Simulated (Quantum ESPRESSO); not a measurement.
**SrO (Fm-3m): the LO frequency by hand**

Aim: work out the LO frequency and the static dielectric constant of SrO (Fm-3m) from one linear-response run, then check them.

Method: DFT LDA, scalar-relativistic, plane waves, PseudoDojo norm-conserving pseudopotentials, in Quantum ESPRESSO 7.5.

The database entry behind the starting cell differs from later determinations by our own check (about 0.5 % short), so it need not match the best structure at ambient conditions.

### 1. Set-up

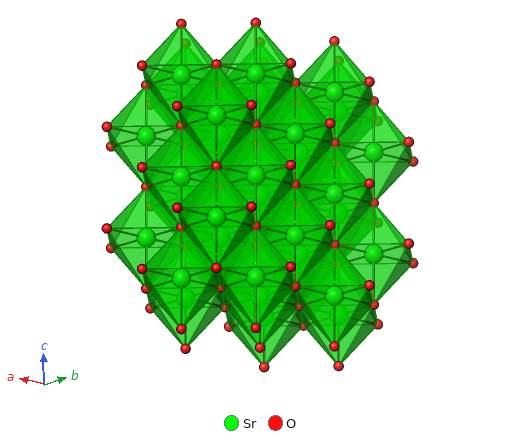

The starting structure, seen from a free direction (strontium green, oxygen red). 2×1×2 cells are drawn. This picture shows the conventional cell, with its axes. Some periodic images of atoms are drawn too.

As a file:

```cif
data_structure
_symmetry_space_group_name_H-M 'Fm-3m'
_symmetry_Int_Tables_number 225
_cell_length_a 5.0610
_cell_length_b 5.0610
_cell_length_c 5.0610
_cell_angle_alpha 90.000
_cell_angle_beta 90.000
_cell_angle_gamma 90.000
_cell_volume 129.63
loop_
_atom_site_label
_atom_site_type_symbol
_atom_site_symmetry_multiplicity
_atom_site_Wyckoff_symbol
_atom_site_fract_x
_atom_site_fract_y
_atom_site_fract_z
_atom_site_occupancy
Sr1 Sr 4 b 0.50000 0.00000 0.00000 1
O1 O 4 a 0.00000 0.00000 0.00000 1
```

This is the cell after its relaxation at this level of theory, not the database cell from which that began.

### 2. What the response run gave

A linear-response run on the relaxed cell, with the response to an electric field; only its zone-centre results are used. Cutoff 84 Ry, k mesh 6×6×6.

The program printed:

```text
[banners, grids, parts of the stress and lines that vanish by symmetry left out]
Program PHONON v.7.5
     Reading xml data from directory:

[...]
Exchange-correlation= PW
                           (   1   4   0   0   0   0   0)
[...]
kinetic-energy cut-off    =      84.0000  Ry
     charge density cut-off    =     336.0000  Ry
     convergence threshold     =      1.0E-18
[...]
Exchange-correlation= PW
                           (   1   4   0   0   0   0   0)
[...]
q = (   0.0000000   0.0000000   0.0000000 )
     49 Sym.Ops. (with q -> -q+G )
     G cutoff =  389.2496  (  22659 G-vectors)     FFT grid: ( 40, 40, 40)
     number of k points=    16
[...]
Mode symmetry, O_h (m-3m)  point group:
[...]
Dielectric constant
[...]
End of electric fields calculation
          Dielectric constant in cartesian axis
          (       3.876848138      -0.000000000      -0.000000000 )
          (      -0.000000000       3.876848138       0.000000000 )
          (      -0.000000000       0.000000000       3.876848138 )
          Effective charges (d Force / dE) in cartesian axis without acoustic sum rule applied (asr)
           atom    1  Sr    Mean Z*:        2.47779
      Ex  (        2.47779        0.00000        0.00000 )
      Ey  (        0.00000        2.47779        0.00000 )
      Ez  (        0.00000        0.00000        2.47779 )
           atom    2  O     Mean Z*:       -2.48137
      Ex  (       -2.48137       -0.00000       -0.00000 )
      Ey  (       -0.00000       -2.48137       -0.00000 )
      Ez  (       -0.00000       -0.00000       -2.48137 )
          Effective charges Sum: Mean:       -0.00358
[...]
Effective charges (d Force / dE) in cartesian axis with asr applied:
           atom    1  Sr    Mean Z*:        2.47958
[...]
atom    2  O     Mean Z*:       -2.47958
[...]
Representation #   1 modes #   1   2   3
[...]
End of self-consistent calculation
     Convergence has been achieved
     Representation #   2 modes #   4   5   6
[...]
End of self-consistent calculation
     Convergence has been achieved
[...]
Dielectric constant in cartesian axis
          (       3.876848138      -0.000000000      -0.000000000 )
          (      -0.000000000       3.876848138       0.000000000 )
          (      -0.000000000       0.000000000       3.876848138 )
          Effective charges (d Force / dE) in cartesian axis without acoustic sum rule applied (asr)
           atom    1  Sr    Mean Z*:        2.47779
      Ex  (        2.47779        0.00000        0.00000 )
      Ey  (        0.00000        2.47779        0.00000 )
      Ez  (        0.00000        0.00000        2.47779 )
           atom    2  O     Mean Z*:       -2.48137
      Ex  (       -2.48137       -0.00000       -0.00000 )
      Ey  (       -0.00000       -2.48137       -0.00000 )
      Ez  (       -0.00000       -0.00000       -2.48137 )
          Effective charges Sum: Mean:       -0.00358
[...]
Effective charges (d Force / dE) in cartesian axis with asr applied:
           atom    1  Sr    Mean Z*:        2.47958
[...]
atom    2  O     Mean Z*:       -2.47958
[...]
q = (    0.000000000   0.000000000   0.000000000 )
[...]
freq (    1) =       0.025676 [THz] =       0.856449 [cm-1]
     freq (    2) =       0.025676 [THz] =       0.856449 [cm-1]
     freq (    3) =       0.025676 [THz] =       0.856449 [cm-1]
     freq (    4) =       6.488066 [THz] =     216.418582 [cm-1]
     freq (    5) =       6.488066 [THz] =     216.418582 [cm-1]
     freq (    6) =       6.488066 [THz] =     216.418582 [cm-1]
[...]
Mode symmetry, O_h (m-3m)  point group:
     freq (   1-   3) =          0.9  [cm-1]   --> T_1u G_15  G_4- I
     freq (   4-   6) =        216.4  [cm-1]   --> T_1u G_15  G_4- I

   JOB DONE.
```

```tsv
quantity	value
cell volume Ω (Å³)	32.409
mass of Sr (u)	87.620
mass of O (u)	15.999
Born charge of Sr, raw (e)	2.478
Born charge of O, raw (e)	-2.481
ε∞	3.877
ω(TO) after the sum rule (cm⁻¹)	216.4
```

### 3. The calculation

The charges must sum to zero over the cell; taking off their mean, -0.002 e, leaves Z* = 2.480 e on Sr. In the polar mode Sr moves against O, so the reduced mass is μ = 87.62 × 16.00 / 103.62 = 13.529 u.

A longitudinal wave builds up a field that adds to the restoring force: ω(LO)² = ω(TO)² + 4π Z*² / (μ Ω ε∞), in Hartree atomic units. With μ = 24661 electron masses and Ω = 218.70 bohr³ the second term is 3.6951e-06 Ha², or 177989 cm⁻² (1 Ha = 219474.6 cm⁻¹).

So ω(LO) = √(46833 + 177989) = 474.2 cm⁻¹, and by the Lyddane-Sachs-Teller relation ε₀ = ε∞ (ω(LO)/ω(TO))² = 18.61.

### 4. Check against the program

The analysis program adds the same non-analytic term to the full matrix, here for q along (1 0 0).

The program printed:

```text
[banner, memory and clock lines left out]
Program DYNMAT v.7.5

     Reading Dynamical Matrix from file g.dyn
     ...Force constants read
     ...epsilon and Z* read

     Polarizability (A^3 units)
     multiply by 0.510478 for Clausius-Mossotti correction
         7.419393   -0.000000   -0.000000
        -0.000000    7.419393    0.000000
        -0.000000    0.000000    7.419393

     IR activities are in (D/A)^2/amu units

# mode   [cm-1]    [THz]      IR
    1     -0.00   -0.0000    0.0000
    2      0.00    0.0000    0.0000
    3      0.00    0.0000    0.0000
    4    216.41    6.4877   10.4850
    5    216.41    6.4877   10.4850
    6    474.15   14.2146   10.4850
```

ε₀ comes from the program's run without a direction of q.

```tsv
quantity	by hand	program
ω(LO) (cm⁻¹)	474.2	474.1
ε₀	18.61	18.61
```

### 5. Outcome

| Quantity | Value |
| --- | --- |
| TO mode | 216.4 cm⁻¹ |
| LO mode | 474.1 cm⁻¹ |
| static dielectric constant | 18.61 |

**Reading.** The LO mode of SrO (Fm-3m) lies at 474 cm⁻¹, 258 cm⁻¹ above the TO mode; the formula meets the program within 0.1 cm⁻¹, as it must for a cubic crystal with one polar mode. ω(LO)² − ω(TO)² goes with Z*²/ε∞: an error of 5 % in ε∞ would move the LO mode by 9.0 cm⁻¹, and semilocal functionals tend to overestimate ε∞. These are harmonic values at zero temperature, at the volume of this functional, for the structure held cubic; stability elsewhere in the zone is no part of this calculation.

Measured cost of this study's runs, whether or not they are used above (LDA, SrO, 2 atoms, k-mesh 6×6×6, cutoff 84 Ry), on shared hosts:

| program | run | hardware | runs | wall time |
| --- | --- | --- | --- | --- |
| Quantum ESPRESSO's pw.x | SCF | 4 MPI ranks of Intel Xeon at 2.70GHz | 1 | 6 s |
| Quantum ESPRESSO's ph.x | phonons by linear response | 4 MPI ranks of Intel Xeon at 2.70GHz | 1 | 55 s |
| Quantum ESPRESSO's dynmat.x | zone-centre modes, IR and Raman | 1 thread of Intel Xeon at 2.70GHz | 2 | 0.7 to 0.72 s each |

Each time is that of one step. Some steps read the files of earlier runs, which need not all be listed here.

[Host names and launcher messages were left out of these logs when they were recorded.]

[Logs are printed without paths, hosts, clocks, repeated set-up lines and the standing remarks that a program may print on its own settings, such as how far it seeks lower states.]

[Hosts, paths, dates, database ids (printed as entryN), source tags and the programs' standing remarks are cut or masked in the printed files.]
